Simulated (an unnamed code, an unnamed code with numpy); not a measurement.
# RbCl: band edges against volume, part 3 of 3

How does the volume move the gap of RbCl? The cell was relaxed beforehand at this level; its volume lies 11.1 % under that of the starting entry.

unnamed code; DFT LDA, scalar-relativistic, plane waves, PAW.

So far, gap on the ground-state mesh (eV): step 2 (tighter thresholds) 5.10; step 5 (effective masses, V/V0 1.06) 4.80; step 8 (effective masses, V/V0 1.03) 4.95; step 11 (curvature at the band edges, V/V0 0.97) 5.27; step 14 (effective masses, V/V0 0.94) 5.46.

## (17) Curvature at the band edges, V/V0 0.9

Input file input.yaml:

```yaml
crystal:
  lattice:
    - [3.6540726445, 0.0, 0.0]
    - [0.0, 3.6540726445, 0.0]
    - [0.0, 0.0, 3.6540726445]
  atoms:
    - { symbol: Rb, position: [0.0, 0.0, 0.0] }
    - { symbol: Cl, position: [0.5, 0.5, 0.5] }
kpoints:
  mp_grid: { grid: [6, 6, 6] }
hamiltonian:
  xc: lda
scf:
  occupations: { method: gaussian, width: 0.01 }
  n_extra_bands: 8
output:
  eigenvalues: true
  eigenstates:
    kpoints:
      - [0.0, 0.0, 0.0]
      - [0.00465251, 0.0, 0.0]
      - [0.0, 0.00465251, 0.0]
      - [0.0, 0.0, 0.00465251]
      - [0.003289821, 0.003289821, 0.0]
      - [0.003289821, -0.003289821, 0.0]
      - [0.003289821, 0.0, 0.003289821]
      - [0.003289821, 0.0, -0.003289821]
      [... 204 more points cut here ...]
checkpoint:
  read: start.run
  write: ck
  compress: false
  write_wavefunctions: false
  write_every: 100000
```

The run is started by

```console
> dft run input.yaml --threads 4 --pin off --max-ram 8192MiB --backend cpu --events-out ev --progress --plain --runs-dir out
```

Numbers of over 12 decimals in the logs are rounded to 6 here.

Output:

```text
[...]
Crystal: 2 atoms, lattice volume = 48.790 Å³
Basis set: ecut = 420 eV, 949 PW (Γ)
Bands: 16, of which v1, the nominal top of the filled ones, is band 8 counted from 1 (7 counted from 0)
Symmetry: 48 space group operations
[...]
k-points: 20 of 216
[...]
--- Band table (eV; the first three rows and the last of 20) ---
  k-point 0: bands = [... 4 lower, -3.5842, 4.3992, 4.3992, 4.3992, 10.0663, 10.0663, 10.1664, 15.9525, ... 4 higher]
  k-point 1: bands = [... 4 lower, -3.5438, 3.7372, 4.3259, 4.3259, 10.3367, 10.8734, 11.0605, 15.7786, ... 4 higher]
  k-point 2: bands = [... 4 lower, -3.4605, 2.7036, 4.1727, 4.1727, 11.0969, 12.6311, 12.8256, 15.1276, ... 4 higher]
  k-point 19: bands = [... 4 lower, -4.1705, 2.5478, 2.5478, 2.5478, 14.8627, 14.8627, 14.8627, 15.2097, ... 4 higher]
[key lines of the parts left out:]
SCF converged after 2 iterations
Free energy (F): -4218.694870 eV
Fermi energy:    7.247510 eV
```

The job ended after 1.9 s (4 threads of Arm Neoverse V2, shared host; peak memory 0.32 GiB).

At V/V0 = 0.9 the gap is 5.64 eV, from M to Γ, against 5.46 eV (M to Γ) at 0.94.

## (18) Another volume, V/V0 0.85

The next volume of the series.

The cell differs from the one that the last finished run ended in (a 3.654 → 3.585 Å, b 3.654 → 3.585 Å, c 3.654 → 3.585 Å).

Input file input.yaml:

```yaml
crystal:
  lattice:
    - [3.5851113515, 0.0, 0.0]
    - [0.0, 3.5851113515, 0.0]
    - [0.0, 0.0, 3.5851113515]
  atoms:
    - { symbol: Rb, position: [0.0, 0.0, 0.0] }
    - { symbol: Cl, position: [0.5, 0.5, 0.5] }
kpoints:
  mp_grid: { grid: [6, 6, 6] }
hamiltonian:
  xc: lda
scf:
  occupations: { method: gaussian, width: 0.02 }
output:
  forces: true
  stress: true
  eigenvalues: true
```

Output:

```text
[...]
Crystal: 2 atoms, lattice volume = 46.080 Å³
Basis set: ecut = 420 eV, 895 PW (Γ)
Bands: 12, of which v1, the nominal top of the filled ones, is band 8 counted from 1 (7 counted from 0)
Symmetry: 48 space group operations
[...]
k-points: 20 of 216
[...]
--- Band table (eV; the first three rows and the last of 20) ---
  k-point 0: bands = [... 4 lower, -2.8863, 5.0623, 5.0623, 5.0623, 10.5806, 10.5806, 11.1930, 16.7445]
  k-point 1: bands = [... 4 lower, -2.8373, 4.3424, 4.9710, 4.9710, 10.8641, 11.5112, 12.0831, 16.5748]
  k-point 2: bands = [... 4 lower, -2.7358, 3.2167, 4.7800, 4.7800, 11.6653, 13.5912, 13.7653, 15.7995]
  k-point 19: bands = [... 4 lower, -3.5515, 2.9847, 2.9847, 2.9847, 15.8133, 15.8133, 15.8133, 16.1999]
[key lines of the parts left out:]
SCF converged after 6 iterations
Free energy (F): -4218.608959 eV
Fermi energy:    7.821442 eV
P = ⅓ Tr σ = 6.5961 GPa (65.961 kbar)
```

Run time: 0.33 s. Hardware: 4 threads; peak memory 0.27 GiB; 0.8 s of CPU time.

The run ends at a pressure of 6.60 GPa.

## (19) Band mesh and path, band mesh 14×14×14, V/V0 0.85

input.yaml, the sections that differ from step 18:

```yaml
kpoints:
  mp_grid: { grid: [6, 6, 6] }
  band_path:
    path:
      - [[0.0, 0.0, 0.0], [0.0, 0.5, 0.0], [0.5, 0.5, 0.0], [0.0, 0.0, 0.0], [0.5, 0.5, 0.5], [0.0, 0.5, 0.0]]
      - [[0.5, 0.5, 0.5], [0.5, 0.5, 0.0]]
    npoints: 8
scf:
  occupations: { method: gaussian, width: 0.01 }
  n_extra_bands: 8
output:
  eigenvalues: true
  boltztrap: { nscf_kmesh: [14, 14, 14] }
checkpoint:
  read: start.run
  write: ck
  compress: false
  write_wavefunctions: false
  write_every: 100000
# crystal, hamiltonian: as in step 18
```

Output:

```text
[...]
Crystal: 2 atoms, lattice volume = 46.080 Å³
Basis set: ecut = 420 eV, 895 PW (Γ)
Bands: 16, of which v1, the nominal top of the filled ones, is band 8 counted from 1 (7 counted from 0)
Symmetry: 48 space group operations
[...]
k-points: 20 of 216
[...]
--- Band table (eV; the first three rows and the last of 20) ---
  k-point 0: bands = [... 4 lower, -2.8862, 5.0623, 5.0623, 5.0623, 10.5806, 10.5806, 11.1931, 16.7445, ... 4 higher]
  k-point 1: bands = [... 4 lower, -2.8373, 4.3424, 4.9710, 4.9710, 10.8641, 11.5112, 12.0832, 16.5748, ... 4 higher]
  k-point 2: bands = [... 4 lower, -2.7357, 3.2167, 4.7801, 4.7801, 11.6653, 13.5912, 13.7653, 15.7995, ... 4 higher]
  k-point 19: bands = [... 4 lower, -3.5514, 2.9847, 2.9847, 2.9847, 15.8134, 15.8134, 15.8134, 16.1999, ... 4 higher]
[key lines of the parts left out:]
SCF converged after 2 iterations
Free energy (F): -4218.608959 eV
Fermi energy:    7.821444 eV
```

The job ended after 1 s (4 threads; peak memory 0.28 GiB; 3.4 s of CPU time).

## (20) Curvature at the band edges, V/V0 0.85

input.yaml, the sections that differ from step 19:

```yaml
kpoints:
  mp_grid: { grid: [6, 6, 6] }
output:
  eigenvalues: true
  eigenstates:
    kpoints:
      - [0.0, 0.0, 0.0]
      - [0.004564706, 0.0, 0.0]
      - [0.0, 0.004564706, 0.0]
      - [0.0, 0.0, 0.004564706]
      - [0.003227734, 0.003227734, 0.0]
      - [0.003227734, -0.003227734, 0.0]
      - [0.003227734, 0.0, 0.003227734]
      - [0.003227734, 0.0, -0.003227734]
      [... 204 more points cut here ...]
# crystal, hamiltonian, scf, checkpoint: as in step 19
```

Output:

```text
[...]
Crystal: 2 atoms, lattice volume = 46.080 Å³
Basis set: ecut = 420 eV, 895 PW (Γ)
Bands: 16, of which v1, the nominal top of the filled ones, is band 8 counted from 1 (7 counted from 0)
Symmetry: 48 space group operations
[...]
k-points: 20 of 216
[...]
--- Band table (eV; the first three rows and the last of 20) ---
  k-point 0: bands = [... 4 lower, -2.8862, 5.0623, 5.0623, 5.0623, 10.5806, 10.5806, 11.1931, 16.7445, ... 4 higher]
  k-point 1: bands = [... 4 lower, -2.8373, 4.3424, 4.9710, 4.9710, 10.8641, 11.5112, 12.0832, 16.5748, ... 4 higher]
  k-point 2: bands = [... 4 lower, -2.7357, 3.2167, 4.7801, 4.7801, 11.6653, 13.5912, 13.7653, 15.7995, ... 4 higher]
  k-point 19: bands = [... 4 lower, -3.5514, 2.9847, 2.9847, 2.9847, 15.8134, 15.8134, 15.8134, 16.1999, ... 4 higher]
[key lines of the parts left out:]
SCF converged after 2 iterations
Free energy (F): -4218.608959 eV
Fermi energy:    7.821444 eV
```

The job ended after 1.5 s (4 threads; peak memory 0.31 GiB; 5.4 s of CPU time).

Principal masses from central differences at 0.008 and 0.03 1/Å; none where several bands meet, where no mass tensor could be fitted or where the gap at the point is too small for a parabola. Band extrema:

| band | point | k1 | k2 | k3 | valleys in the zone | degeneracy | E - E_VBM (eV) | direct gap there (eV) | m1 (m_e) | m2 (m_e) | m3 (m_e) | DOS mass of one valley (m_e) | conductivity mass (m_e) | non-parabolicity (1/eV) |
| --- | --- | --- | --- | --- | --- | --- | --- | --- | --- | --- | --- | --- | --- | --- |
| conduction | Γ | 0 | 0 | 0 | 1 | 2 | 5.518 | 5.518 | - | - | - | - | - | - |
| conduction | M | 0 | -0.5 | -0.5 | 3 | 1 | 6.041 | 6.046 | 0.338 | 0.559 | 0.559 | 0.472 | 0.459 | - |
| valence | Γ | 0 | 0 | 0 | 1 | 3 | 0 | 5.518 | - | - | - | - | - | - |
| valence | M | 0 | -0.5 | -0.5 | 3 | 1 | -0.0049 | 6.046 | 0.414 | 2.86 | 2.86 | 1.5 | 0.964 | - |

At V/V0 = 0.85 the gap is 5.52 eV, from Γ to Γ, against 5.64 eV (M to Γ) at 0.9.

## (21) The series

This step: DFT LDA, scalar-relativistic, plane waves, PAW (unnamed code with numpy post-processing).

Series, by row:

| V/V0 | pressure (GPa) | gap (eV) | VBM | CBM | electron conductivity mass (m_e) | hole conductivity mass (m_e) |
| --- | --- | --- | --- | --- | --- | --- |
| 1.06 | -1.34 | 4.801 | M | Γ | 0.343 | 1.31 |
| 1.03 | -0.73 | 4.946 | M | Γ | 0.339 | 1.26 |
| 0.97 | 0.89 | 5.274 | M | Γ | 0.332 | 1.16 |
| 0.94 | 1.95 | 5.461 | M | Γ | 0.329 | 1.11 |
| 0.9 | 3.71 | 5.638 | M | Γ | 0.601 | 1.04 |
| 0.85 | 6.6 | 5.518 | Γ | Γ | 0.585 | 1.53 |

Table of gap by pressure:

| pressure (GPa) | gap (eV) |
| --- | --- |
| -1.34 | 4.80 |
| -0.73 | 4.95 |
| 0.89 | 5.27 |
| 1.95 | 5.46 |
| 3.71 | 5.64 |
| 6.60 | 5.52 |

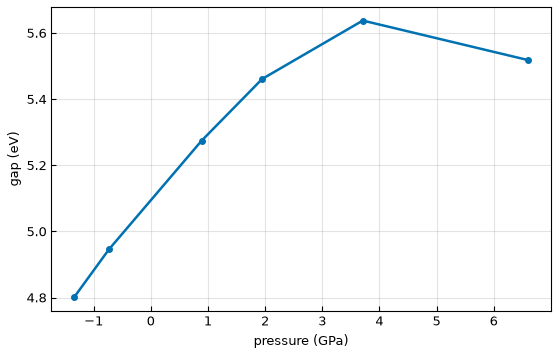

Gap against pressure.

## (22) Results

- V/V0, first and last: 1.06 and 0.85
- pressure (GPa), first and last: -1.34 and 6.6
- gap (eV), first and last: 4.801 and 5.518
- VBM, first and last: M and Γ
- electron conductivity mass (m_e), first and last: 0.343 and 0.585
- hole conductivity mass (m_e), first and last: 1.31 and 1.53

**Reading.** A parabola through the 4 points from -1.3 to 1.9 GPa with the conduction minimum at Γ gives a gap of 5.10 eV and a slope of 207 meV/GPa at zero pressure. The gap rises and then falls with pressure. A real crystal may change phase within this range. Semilocal functionals usually give gaps that are too small, and light masses that are too light along with them. Spin–orbit coupling is left out, which can shift and split bands of the heavier elements.

[Launcher and loader lines and one remark on files are left out of these logs.]

[Logs are printed without paths, hosts, clocks, repeated set-up lines and the standing remarks that a program may print on its own settings, such as how far it seeks lower states.]

[Hosts, paths, dates, database ids (printed as entryN), source tags and the programs' standing remarks are cut or masked in the printed files.]
